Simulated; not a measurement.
# EuAgSeF: which magnetic order is lowest, part 2 of 2

Wanted: the moments of EuAgSeF and the energy of each order that was tried.

Plane-wave spin-polarised DFT; first run at PBEsol with U = 6 eV on Eu f; each input names its own settings.

So far. Step 2 (Run 1 (ferro ++)): The run ends ferromagnetic, with moments up to 6.76 μB. Step 3 (Run 2 (antiferro +−)): The run ends antiferromagnetic, with moments up to 6.76 μB.

In doubt: couplings from runs with rigid moments are approximate, which bears on exchange couplings and what follows from them.

## (4) Start 3: antiferro q=(1/2,1/2,0) +−+− (continued)

Level of this step: PBEsol with U = 6 eV on Eu f; plane-wave spin-polarised DFT, collinear, default PAW files, self-consistent single point.

Site moment by atom:

| atom | site moment (μB) |
| --- | --- |
| Eu1 | 6.76 |
| Eu2 | -6.76 |
| Eu3 | 6.76 |
| Eu4 | -6.76 |
| Ag5 | 0.00 |
| Ag6 | 0.00 |
| Ag7 | 0.00 |
| Ag8 | 0.00 |
| Se9 | 0.00 |
| Se10 | 0.00 |
| Se11 | 0.00 |
| Se12 | 0.00 |
| F13 | 0.00 |
| F14 | 0.00 |
| F15 | 0.00 |
| F16 | 0.00 |

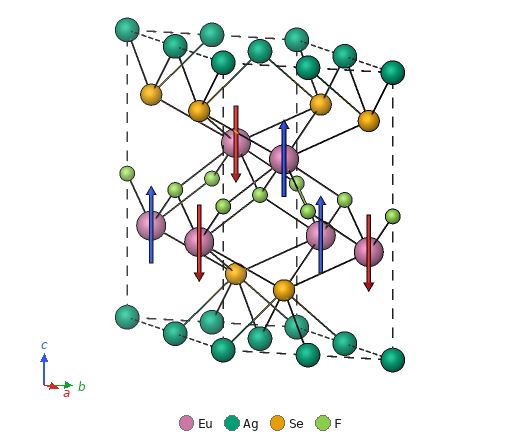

Site moment as arrows, the longest 6.76 μB. Up and down stand for the sign. Arrows give size and sign along the axis of quantisation, drawn up and down the page. The two directions have two colours. Bonds to atoms that aren't drawn are left out. Some periodic images of atoms are drawn too.

The run ends antiferromagnetic, with moments up to 6.76 μB, 0.0664 meV an atom below the first run in free energy.

## (5) Order 4, typed as antiferro q=(0,1/2,0) +−+−

The density is converged from the given moments; the state reached depends on that start.

The cell is doubled to 16 atoms to hold this order.

This run holds the same structure in another cell (a 8.309 → 4.154 Å, b 5.875 → 8.309 Å, γ 45.0 → 90.0°).

input.yaml reads:

```yaml
crystal:
  lattice:
    - [4.15427, 0.0, 0.0]
    - [0.0, 8.30854, 0.0]
    - [0.0, 0.0, 9.2183]
  atoms:
    - { symbol: Eu, position: [0.5, 0.0, 0.34758], spin: 7.0 }
    - { symbol: Eu, position: [0.5, 0.5, 0.34758], spin: -7.0 }
    - { symbol: Eu, position: [0.0, 0.25, 0.65242], spin: 7.0 }
    - { symbol: Eu, position: [0.0, 0.75, 0.65242], spin: -7.0 }
    - { symbol: Ag, position: [0.0, 0.0, 0.0] }
    - { symbol: Ag, position: [0.0, 0.5, 0.0] }
    - { symbol: Ag, position: [0.5, 0.25, 0.0] }
    - { symbol: Ag, position: [0.5, 0.75, 0.0] }
    - { symbol: Se, position: [0.0, 0.25, 0.1968] }
    - { symbol: Se, position: [0.0, 0.75, 0.1968] }
    - { symbol: Se, position: [0.5, 0.0, 0.8032] }
    - { symbol: Se, position: [0.5, 0.5, 0.8032] }
    - { symbol: F, position: [0.0, 0.0, 0.5] }
    - { symbol: F, position: [0.0, 0.5, 0.5] }
    - { symbol: F, position: [0.5, 0.25, 0.5] }
    - { symbol: F, position: [0.5, 0.75, 0.5] }
magnetization:
  spin_polarized: true
kpoints:
  mp_grid: { grid: [6, 3, 4] }
hamiltonian:
  xc: pbesol
  hubbard:
    sites: [{ species: Eu, l: f, u_eff: 6.0 }]
    projectors: ortho-atomic
scf:
  occupations: { method: fermi_dirac, width: 0.02 }
  lower_state_search: "off"
checkpoint:
  write: ground.run
  compress: false
  write_wavefunctions: false
  write_every: 100000
```

The run is started by

```
> dft run input.yaml --threads 4 --pin off --max-ram 8192MiB --backend cpu --events-out ev --progress --plain --runs-dir out
```

Numbers of over 12 decimals in the logs are rounded to 6 here.

Output:

```text
[...]
Crystal: 16 atoms, lattice volume = 318.178 Å³
Basis set: ecut = 420 eV, 6181 PW (Γ)
Bands: 159, of which v1, the nominal top of the filled ones, is band 118 counted from 1 (117 counted from 0)
Symmetry: 4 space group operations
[...]
k-points: 28 of 72
[...]
Starting moments: Σ|m| = 28 μB on 4 of 16 sites
[...]
Free energy (F): -89664.801795 eV
[...]
Internal energy: -89664.801795 eV  (E = F + TS)
E sigma→0 (E₀):  -89664.801795 eV
Fermi energy:    11.592806 eV
[...]
Occupation matrices written to <dir>
[key lines of the parts left out:]
SCF converged after 23 iterations
Magnetization: 0.0000 μB (118.0000 up, 118.0000 down)
```

Run time: 71 s. Hardware: 4 threads of Arm Neoverse V1, shared host; peak memory 2.8 GiB; 4.6 min of CPU time.

The run ends antiferromagnetic, with moments up to 6.76 μB.

## (6) The states side by side

Lowest of the starts tried; no proof of the ground state. Ranking, by row:

| typed order | final state | order kept | energy over the lowest (meV an atom) | energy (meV a magnetic atom) | largest moment (μB) | net moment (μB a cell) | atoms |
| --- | --- | --- | --- | --- | --- | --- | --- |
| antiferro q=(1/2,1/2,0) +-+- | antiferromagnetic | yes | 0 | 0 | 6.761 | 0 | 16 |
| antiferro q=(0,1/2,0) +-+- | antiferromagnetic | yes | 0.022 | 0.088 | 6.762 | 0 | 16 |
| antiferro +- | antiferromagnetic | yes | 0.033 | 0.131 | 6.761 | 0 | 8 |
| ferro ++ | ferromagnetic | yes | 0.066 | 0.265 | 6.761 | 14 | 8 |

## (7) Against a Heisenberg model

Couplings from a run on the lowest state (rigid moments), for some of the shells:

| pair | distance (Å) | mean J (meV) | range within the shell (meV) |
| --- | --- | --- | --- |
| Eu–Eu | 4.07 | -0.0513 | 0 |
| Eu–Eu | 4.15 | -0.0700 | 0 |
| Eu–Eu | 5.88 | 0.00422 | 0 |
| Eu–Eu | 7.05 | 0.00515 | 0 |
| Eu–Eu | 7.14 | 0.00103 | 0 |
| Eu–Eu | 8.31 | 3.9e-4 | 0 |
| Eu–Eu | 9.18 | 0.00658 | 0 |
| Eu–Eu | 9.22 | -4.5e-4 | 0 |

With E = −Σ J e·e over ordered pairs, summed pair by pair out to 10.96 Å, the orders cost (meV a magnetic atom):

| typed order | self-consistent | from the couplings |
| --- | --- | --- |
| antiferro q=(1/2,1/2,0) +-+- | 0.0 | 0.0 |
| antiferro q=(0,1/2,0) +-+- | 0.1 | 0.3 |
| antiferro +- | 0.1 | 0.4 |
| ferro ++ | 0.3 | 0.7 |

## (8) What came out

```json
{
  "lowest state found": "antiferromagnetic (typed antiferro q=(1/2,1/2,0) +−+−)",
  "largest site moment in that state": "6.76 μB",
  "net moment a cell in that state": "0 μB",
  "next state": "antiferromagnetic, 0.0883 meV a magnetic atom higher"
}
```

Of the runs that finished, the antiferromagnetic state from the start «antiferro q=(1/2,1/2,0) +−+−» lies lowest, with moments up to 6.76 μB, 0.088 meV a magnetic atom below the next, another antiferromagnetic state. The two lowest states lie so close that the mesh, the functional or spin–orbit coupling could swap them. The moments on Eu change by no more than 1 % between the orders, so they keep their size. A coupling run on the lowest state with moments reads a negative rotation (-0.020 meV a cell at q = (0.00, 0.00, 0.00) of its cell, a point of a coarse mesh), so another order, collinear or not, may lie lower; for orders in the ranking the self-consistent energies outweigh this reading. The couplings rank the orders as the self-consistent runs do, but miss their sizes by more than the largest.

Caveats: Only the starts of this study were tried, which is no proof of the ground state: further patterns and wavevectors are not in the ranking. The cell is a database entry; whether it is the phase that this substance takes at low temperature was not checked, so the results belong to this structure alone. The program's own search for lower states was off in the run that this rests on. The 4f shell is half filled, so it carries no orbital moment to first order.

[Logs and program files are shortened in this print: banners, set-up blocks, solver, clock and traceback lines can be left out without a mark of their own.]

[Logs are printed without paths, hosts, clocks, repeated set-up lines and the standing remarks that a program may print on its own settings, such as how far it seeks lower states.]

[Hosts, paths, dates, database ids (printed as entryN), source tags and the programs' standing remarks are cut or masked in the printed files.]

[Where a cell is said to come from a database of computed structures, the database is the Materials Project.]
